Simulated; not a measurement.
# BAs+ (quartet): one geometry, many settings at distance B1–As2 = 2.671 Å

What do other methods and options give for BAs+ (quartet) at this geometry, and how long do they take?

Program: an electronic-structure code, Gaussian basis. Level of theory: the settings change from run to run. These are calculated values, not measurements.

19 further runs of the same task are left out: 14 that didn't finish, 5 set aside as unsound or not needed.

### Step 1. The geometry

The geometry derives from a PBE0/def2-TZVP stationary point (not a proven minimum). One bond is set to the value named and the two fragments are kept rigid. No spin-orbit coupling is included. The filled d shell of As may be among the frozen orbitals whatever the setting's name suggests; the logs give the count.

2 atoms, charge 1, spin multiplicity 4.

Atoms are counted from 1 here; the program's logs count them from 0.

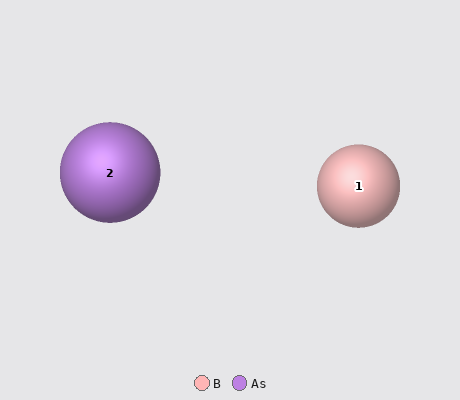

The geometry (boron pink, arsenic purple); atoms are numbered from 1 in the order of the file.

### Step 2. CCSDT on ROHF/cc-pVDZ

in.yaml reads:

```yaml
crystal:
  periodic: [false, false, false]
  atoms:
    - {symbol: B, position_ang: [0.000000, 0.000000, 0.000000]}
    - {symbol: As, position_ang: [0.000000, 0.000000, 2.671000]}
basis:
  gaussian: {orbitals: cc-pVDZ}
total_charge: 1
magnetization: {spin_polarized: false, initial_magnetization: 3}
correlation: {method: ccsdt, electrons: outside_noble_gas}
scf: {lower_state_search: off}
output: {forces: true}
```

Run with:

```sh
> dft run in.yaml --threads 1 --pin off --events-out ev --progress --plain --max-ram 2393MiB
```

Log:

```text
Functional definition: HF
  name "HF"
  cite "Fock, Z. Phys. 61, 126 (1930) doi:10.1007/BF01340294"
  parent pbe
  exchange = exact_x
  correlation = 0
these checks for a lower state are left out or cut short: starts, cluster_reference, orbital_swaps, neighbouring_geometries, increment
764 factors; integrals over basis functions are off by at most 1.4e-7 eV
mean field evaluation 1: about -61454.3512 eV, gradient 7.5e0 eV
mean field evaluation 2: about -61454.3738 eV, gradient 7.6e0 eV
mean field evaluation 4: about -61454.9757 eV, gradient 1.2e0 eV
mean field evaluation 8: about -61454.9966 eV, gradient 2.8e-1 eV
mean field evaluation 16: about -61454.9997 eV, gradient 2.9e-6 eV
mean field -61454.99970836 eV, -2258.4295835873 hartree, gradient 2.9e-6 eV, S^2 3.750000; 0 other end points of the search recorded, 0 dependent functions left out
15 core orbitals not correlated: weight in the atoms' cores, before any rotation towards them, 1.000 or more for the frozen orbitals, at most 0.000 for the correlated occupied ones
reference -61454.99970836 eV, -2258.4295835873 hartree; 5, 2 occupied and 21, 24 virtual orbitals, 764 factors
second order -2.66161545 eV of doubles, -0.07011865 eV of singles
cycle   1  -3.39003173 eV  change   -6.6e-1 eV  update   9.1e-2
cycle   2  -3.78483895 eV  change   -3.9e-1 eV  update   4.6e-2
cycle   3  -3.88992614 eV  change   -1.1e-1 eV  update   2.8e-2
cycle   4  -3.90006616 eV  change   -1.0e-2 eV  update   1.3e-2
cycle   5  -3.90726161 eV  change   -7.2e-3 eV  update   9.5e-3
cycle   6  -3.91287062 eV  change   -5.6e-3 eV  update   5.7e-3
cycle   7  -3.91189701 eV  change    9.7e-4 eV  update   2.9e-3
cycle   8  -3.91320808 eV  change   -1.3e-3 eV  update   2.2e-3
cycle   9  -3.91408793 eV  change   -8.8e-4 eV  update   7.3e-4
cycle  10  -3.91354904 eV  change    5.4e-4 eV  update   2.9e-4
cycle  11  -3.91356940 eV  change   -2.0e-5 eV  update   1.7e-4
cycle  12  -3.91360122 eV  change   -3.2e-5 eV  update   1.1e-4
cycle  13  -3.91366881 eV  change   -6.8e-5 eV  update   8.6e-5
cycle  14  -3.91370956 eV  change   -4.1e-5 eV  update   5.5e-5
cycle  15  -3.91370445 eV  change    5.1e-6 eV  update   8.8e-6
cycle  16  -3.91369674 eV  change    7.7e-6 eV  update   8.9e-6
cycle  17  -3.91369350 eV  change    3.2e-6 eV  update   5.0e-6
cycle  18  -3.91369299 eV  change    5.1e-7 eV  update   2.2e-6
cycle  19  -3.91369444 eV  change   -1.5e-6 eV  update   8.2e-7
cycle  20  -3.91369558 eV  change   -1.1e-6 eV  update   5.9e-7
cycle  21  -3.91369576 eV  change   -1.8e-7 eV  update   3.2e-7
the calculation of the forces begins
Total energy: -61458.91340412 eV, -2258.5734092536 hartree
Atom 0 at     0.000000     0.000000     0.000000 Å, force     0.000000    -0.000000     1.132410 eV/Å
Atom 1 at     0.000000     0.000000     2.671000 Å, force     0.000000     0.000000    -1.132410 eV/Å
Dipole moment:     0.000000    -0.000000    -1.069082 e Å
Checks for a lower state left out: starts, cluster_reference, orbital_swaps, neighbouring_geometries, increment
```

Wall time 11 s (1 thread of Arm Neoverse V1, shared host).

From the report: correlation -3.9137 eV; T1 0.040; largest double amplitude 0.11.

### Step 3. CCSDTQ/STO-3G

in.yaml reads:

```yaml
crystal:
  periodic: [false, false, false]
  atoms:
    - {symbol: B, position_ang: [0.000000, 0.000000, 0.000000]}
    - {symbol: As, position_ang: [0.000000, 0.000000, 2.671000]}
basis:
  gaussian: {orbitals: STO-3G}
total_charge: 1
magnetization: {spin_polarized: true, initial_magnetization: 3}
hamiltonian: {xc: {name: PBE0}}
correlation: {method: ccsdtq, electrons: outside_noble_gas, diis_vectors: 2}
scf: {omitted_lower_state_checks: [cluster_reference]}
output: {forces: true}
```

Same command.

Log:

```text
Functional definition: PBE0
  name "PBE0"
  cite "Adamo & Barone, J. Chem. Phys. 110, 6158 (1999) doi:10.1063/1.478522"
  cite "Perdew, Burke & Ernzerhof, Phys. Rev. Lett. 77, 3865 (1996) doi:10.1103/PhysRevLett.77.3865"
  parent pbe
  parameter a = 0.25
  parameter kappa = 0.804
  parameter beta = 0.06672455060314922
  exchange = (1 - a)*pbe_x(kappa = kappa, mu = beta*pi^2/3) + a*exact_x
  correlation = pbe_c(beta = beta)
these checks for a lower state are left out or cut short: cluster_reference
276 factors; integrals over basis functions are off by at most 4.2e-8 eV
mean field evaluation 1: about -60799.5476 eV, gradient 8.5e0 eV
mean field evaluation 2: about -60799.5459 eV, gradient 8.5e0 eV
mean field evaluation 4: about -60800.8033 eV, gradient 1.3e0 eV
mean field evaluation 8: about -60800.8623 eV, gradient 2.6e-2 eV
mean field evaluation 16: about -60800.8623 eV, gradient 2.1e-6 eV
mean field -60800.86234030 eV, -2234.3904787013 hartree, gradient 2.1e-6 eV, S^2 3.769733; 0 other end points of the search recorded, 0 dependent functions left out
15 core orbitals not correlated: weight in the atoms' cores, before any rotation towards them, 0.999 or more for the frozen orbitals, at most 0.000 for the correlated occupied ones
reference -60770.22305533 eV, -2233.2645057469 hartree; 5, 2 occupied and 3, 6 virtual orbitals, 276 factors
second order -1.02125316 eV of doubles, -0.18740068 eV of singles
cycle   1  -1.48943575 eV  change   -2.9e-1 eV  update   9.1e-2
cycle   2  -1.71200518 eV  change   -2.2e-1 eV  update   5.4e-2
cycle   3  -1.90825386 eV  change   -2.0e-1 eV  update   3.4e-2
cycle   4  -1.93668659 eV  change   -2.8e-2 eV  update   1.7e-2
cycle   5  -1.95123282 eV  change   -1.5e-2 eV  update   1.4e-2
cycle   6  -1.96291363 eV  change   -1.2e-2 eV  update   1.2e-2
cycle   7  -1.95908982 eV  change    3.8e-3 eV  update   2.6e-3
cycle   8  -1.95421512 eV  change    4.9e-3 eV  update   1.4e-3
cycle   9  -1.95339203 eV  change    8.2e-4 eV  update   6.0e-4
cycle  10  -1.95283762 eV  change    5.5e-4 eV  update   5.1e-4
cycle  11  -1.95282761 eV  change    1.0e-5 eV  update   2.7e-4
cycle  12  -1.95261166 eV  change    2.2e-4 eV  update   1.6e-4
cycle  13  -1.95246437 eV  change    1.5e-4 eV  update   1.2e-4
cycle  14  -1.95251276 eV  change   -4.8e-5 eV  update   1.2e-4
cycle  15  -1.95244284 eV  change    7.0e-5 eV  update   7.1e-5
cycle  16  -1.95243239 eV  change    1.0e-5 eV  update   3.8e-5
cycle  17  -1.95243590 eV  change   -3.5e-6 eV  update   2.7e-5
cycle  18  -1.95241395 eV  change    2.2e-5 eV  update   2.5e-5
cycle  19  -1.95241651 eV  change   -2.6e-6 eV  update   1.5e-5
cycle  20  -1.95241535 eV  change    1.2e-6 eV  update   1.1e-5
cycle  21  -1.95240869 eV  change    6.7e-6 eV  update   1.0e-5
cycle  22  -1.95241214 eV  change   -3.5e-6 eV  update   7.5e-6
cycle  23  -1.95241054 eV  change    1.6e-6 eV  update   4.7e-6
cycle  24  -1.95240962 eV  change    9.2e-7 eV  update   4.1e-6
cycle  25  -1.95241190 eV  change   -2.3e-6 eV  update   3.3e-6
cycle  26  -1.95241037 eV  change    1.5e-6 eV  update   2.6e-6
cycle  27  -1.95241091 eV  change   -5.3e-7 eV  update   1.8e-6
cycle  28  -1.95241108 eV  change   -1.8e-7 eV  update   1.6e-6
cycle  29  -1.95241073 eV  change    3.5e-7 eV  update   1.2e-6
cycle  30  -1.95241138 eV  change   -6.5e-7 eV  update   7.6e-7
the calculation of the forces begins
mean field evaluation 32: about -60770.2162 eV, gradient 6.9e0 eV
Total energy: -60772.17546671 eV, -2233.3362555416 hartree
Atom 0 at     0.000000     0.000000     0.000000 Å, force    -0.000000     0.000000     2.118521 eV/Å
Atom 1 at     0.000000     0.000000     2.671000 Å, force     0.000000    -0.000000    -2.118521 eV/Å
Dipole moment:     0.000000     0.000000    -1.135898 e Å
Checks for a lower state left out: cluster_reference
```

It took 40 s on 1 thread of Arm Neoverse V1, shared host.

From the report: ⟨S²⟩ of the determinant 3.770 (pure quartet: 3.75); correlation -1.9524 eV; T1 0.034; largest double amplitude 0.12. The orbitals are Kohn-Sham ones, so correlation energy and T1 don't compare with those on Hartree-Fock orbitals.

### Step 4. HF/cc-pVDZ

in.yaml reads:

```yaml
crystal:
  periodic: [false, false, false]
  atoms:
    - {symbol: B, position_ang: [0.000000, 0.000000, 0.000000]}
    - {symbol: As, position_ang: [0.000000, 0.000000, 2.671000]}
basis:
  gaussian: {orbitals: cc-pVDZ}
total_charge: 1
magnetization: {spin_polarized: false, initial_magnetization: 3}
hamiltonian: {xc: hf}
output: {orbitals: {seedname: orbitals}}
```

Launched as before.

Log:

```text
Functional definition: HF
  name "HF"
  cite "Fock, Z. Phys. 61, 126 (1930) doi:10.1007/BF01340294"
  parent pbe
  exchange = exact_x
  correlation = 0
462 factors; integrals over basis functions are off by at most 1.2e-3 eV
mean field evaluation 1: about -61454.3629 eV, gradient 7.5e0 eV
mean field evaluation 2: about -61454.3749 eV, gradient 7.6e0 eV
mean field evaluation 4: about -61454.9764 eV, gradient 1.2e0 eV
mean field evaluation 8: about -61454.9966 eV, gradient 2.8e-1 eV
mean field evaluation 16: about -61444.6998 eV, gradient 1.3e2 eV
mean field -61454.99969410 eV, -2258.4295830633 hartree, gradient 1.9e-5 eV, S^2 3.750000; 2 other end points of the search recorded, 0 dependent functions left out
reference -61454.99969410 eV, -2258.4295830633 hartree; 20, 17 occupied and 21, 24 virtual orbitals, 462 factors
Total energy: -61454.99969410 eV, -2258.4295830633 hartree
```

It took 0.57 s on 1 thread of Arm Neoverse V1, shared host.

### Step 5. CCSD(T)/aug-cc-pVDZ

in.yaml reads:

```yaml
crystal:
  periodic: [false, false, false]
  atoms:
    - {symbol: B, position_ang: [0.000000, 0.000000, 0.000000]}
    - {symbol: As, position_ang: [0.000000, 0.000000, 2.671000]}
basis:
  gaussian: {orbitals: aug-cc-pVDZ}
total_charge: 1
magnetization: {spin_polarized: false, initial_magnetization: 3}
hamiltonian: {xc: {name: PBE}}
correlation: {method: ccsd_t, electrons: outside_noble_gas, diis_vectors: 1}
accuracy: high
```

The command is unchanged.

Log:

```text
Functional definition: PBE
  name "PBE"
  cite "Perdew, Burke & Ernzerhof, Phys. Rev. Lett. 77, 3865 (1996) doi:10.1103/PhysRevLett.77.3865"
  parent pbe
  parameter kappa = 0.804
  parameter beta = 0.06672455060314922
  exchange = pbe_x(kappa = kappa, mu = beta*pi^2/3)
  correlation = pbe_c(beta = beta)
1045 factors; integrals over basis functions are off by at most 4.5e-9 eV
mean field evaluation 1: about -61491.9022 eV, gradient 1.0e1 eV
mean field evaluation 2: about -61491.9001 eV, gradient 1.0e1 eV
mean field evaluation 4: about -61491.7201 eV, gradient 9.5e0 eV
mean field evaluation 8: about -61492.6316 eV, gradient 4.9e-1 eV
mean field evaluation 16: about -61492.6345 eV, gradient 2.9e-5 eV
mean field evaluation 32: about -61492.6345 eV, gradient 3.9e-4 eV
mean field evaluation 64: about -61492.6023 eV, gradient 1.6e0 eV
mean field evaluation 96: about -61492.6332 eV, gradient 1.3e-1 eV
mean field -61492.63448137 eV, -2259.8126359858 hartree, gradient 3.9e-8 eV, S^2 3.750000; 6 other end points of the search recorded, 0 dependent functions left out
mean field evaluation 128: about -61455.3346 eV, gradient 2.3e-1 eV
15 core orbitals not correlated: weight in the atoms' cores, before any rotation towards them, 1.000 or more for the frozen orbitals, at most 0.000 for the correlated occupied ones
reference -61454.23231557 eV, -2258.4013824223 hartree; 5, 2 occupied and 39, 42 virtual orbitals, 1045 factors
second order -3.15161330 eV of doubles, -0.47742100 eV of singles
cycle   1  -3.97873505 eV  change   -3.6e-1 eV  update   1.1e-1
cycle   2  -4.21821183 eV  change   -2.4e-1 eV  update   5.4e-2
cycle   3  -4.31152904 eV  change   -9.3e-2 eV  update   2.4e-2
cycle   4  -4.38236501 eV  change   -7.1e-2 eV  update   1.7e-2
cycle   5  -4.39263311 eV  change   -1.0e-2 eV  update   8.6e-3
cycle   6  -4.40367129 eV  change   -1.1e-2 eV  update   7.0e-3
cycle   7  -4.40675868 eV  change   -3.1e-3 eV  update   4.6e-3
cycle   8  -4.41579129 eV  change   -9.0e-3 eV  update   3.6e-3
cycle   9  -4.41525121 eV  change    5.4e-4 eV  update   1.9e-3
cycle  10  -4.41723953 eV  change   -2.0e-3 eV  update   1.5e-3
cycle  11  -4.41745496 eV  change   -2.2e-4 eV  update   1.0e-3
cycle  12  -4.41916703 eV  change   -1.7e-3 eV  update   8.1e-4
cycle  13  -4.41896507 eV  change    2.0e-4 eV  update   4.1e-4
cycle  14  -4.41939420 eV  change   -4.3e-4 eV  update   3.2e-4
cycle  15  -4.41941465 eV  change   -2.0e-5 eV  update   2.2e-4
cycle  16  -4.41974887 eV  change   -3.3e-4 eV  update   1.7e-4
cycle  17  -4.41971610 eV  change    3.3e-5 eV  update   9.4e-5
cycle  18  -4.41981777 eV  change   -1.0e-4 eV  update   7.0e-5
cycle  19  -4.41981474 eV  change    3.0e-6 eV  update   4.6e-5
cycle  20  -4.41987585 eV  change   -6.1e-5 eV  update   3.8e-5
cycle  21  -4.41987367 eV  change    2.2e-6 eV  update   2.3e-5
cycle  22  -4.41990150 eV  change   -2.8e-5 eV  update   1.7e-5
cycle  23  -4.41989829 eV  change    3.2e-6 eV  update   1.0e-5
cycle  24  -4.41990946 eV  change   -1.1e-5 eV  update   8.3e-6
cycle  25  -4.41990993 eV  change   -4.7e-7 eV  update   5.6e-6
cycle  26  -4.41991792 eV  change   -8.0e-6 eV  update   4.2e-6
cycle  27  -4.41991668 eV  change    1.2e-6 eV  update   2.3e-6
cycle  28  -4.41991885 eV  change   -2.2e-6 eV  update   1.8e-6
cycle  29  -4.41991895 eV  change   -1.0e-7 eV  update   1.3e-6
cycle  30  -4.41992104 eV  change   -2.1e-6 eV  update   1.0e-6
cycle  31  -4.41992062 eV  change    4.2e-7 eV  update   5.1e-7
cycle  32  -4.41992112 eV  change   -5.1e-7 eV  update   4.1e-7
cycle  33  -4.41992121 eV  change   -8.9e-8 eV  update   3.0e-7
cycle  34  -4.41992174 eV  change   -5.3e-7 eV  update   2.2e-7
cycle  35  -4.41992162 eV  change    1.1e-7 eV  update   1.1e-7
cycle  36  -4.41992170 eV  change   -7.7e-8 eV  update   7.1e-8
cycle  37  -4.41992167 eV  change    2.5e-8 eV  update   4.9e-8
cycle  38  -4.41992201 eV  change   -3.4e-7 eV  update   1.2e-7
cycle  39  -4.41992204 eV  change   -2.5e-8 eV  update   5.7e-8
cycle  40  -4.41992212 eV  change   -8.0e-8 eV  update   4.0e-8
cycle  41  -4.41992211 eV  change    8.4e-9 eV  update   2.3e-8
cycle  42  -4.41992214 eV  change   -2.8e-8 eV  update   1.7e-8
cycle  43  -4.41992213 eV  change    4.7e-9 eV  update   1.1e-8
cycle  44  -4.41992215 eV  change   -1.3e-8 eV  update   8.8e-9
cycle  45  -4.41992215 eV  change    1.1e-9 eV  update   5.7e-9
cycle  46  -4.41992215 eV  change   -7.5e-9 eV  update   4.4e-9
cycle  47  -4.41992215 eV  change    1.2e-9 eV  update   2.6e-9
cycle  48  -4.41992216 eV  change   -2.8e-9 eV  update   2.1e-9
cycle  49  -4.41992215 eV  change   1.2e-10 eV  update   1.4e-9
cycle  50  -4.41992216 eV  change   -1.9e-9 eV  update   1.1e-9
cycle  51  -4.41992216 eV  change   3.0e-10 eV  update  6.2e-10
perturbative correction -0.15079217 eV, -0.0055415100 hartree
Total energy: -61458.80302989 eV, -2258.5693530756 hartree
```

It took 14 s on 1 thread of Arm Neoverse V1, shared host.

From the report: correlation -4.5707 eV; T1 0.058; largest double amplitude 0.09. The orbitals are Kohn-Sham ones, so correlation energy and T1 don't compare with those on Hartree-Fock orbitals.

### Step 6. All runs side by side

Where basis and cores are those of an earlier FCI/cc-pVDZ run (-61458.9204 eV), and the state is the same kind, the miss against it is given.

```csv
level,correlated,functions,energy (eV),from FCI (meV),time
CCSDT on ROHF/cc-pVDZ,outside noble gas,41,-61458.9134,7.0,11 s
CCSDTQ/STO-3G (on PBE0 orbitals),outside noble gas,23,-60772.1755,,40 s
HF/cc-pVDZ,,41,-61454.9997,3920.7,0.57 s
CCSD(T)/aug-cc-pVDZ (on PBE orbitals),outside noble gas,59,-61458.8030,,14 s
```

### Step 7. Summary of results

```
quantity                                   value
    runs                                       4
quickest                      HF/cc-pVDZ, 0.57 s
 slowest  CCSDTQ/STO-3G (on PBE0 orbitals), 40 s
```

Total energies in different bases, with other cores or another treatment of relativity can't be set against each other. CCSDTQ/STO-3G (on PBE0 orbitals) took 69 times as long as HF/cc-pVDZ; the jobs differ in more than the method. Hartree-Fock, CASSCF and CASCI lack dynamic correlation by design.
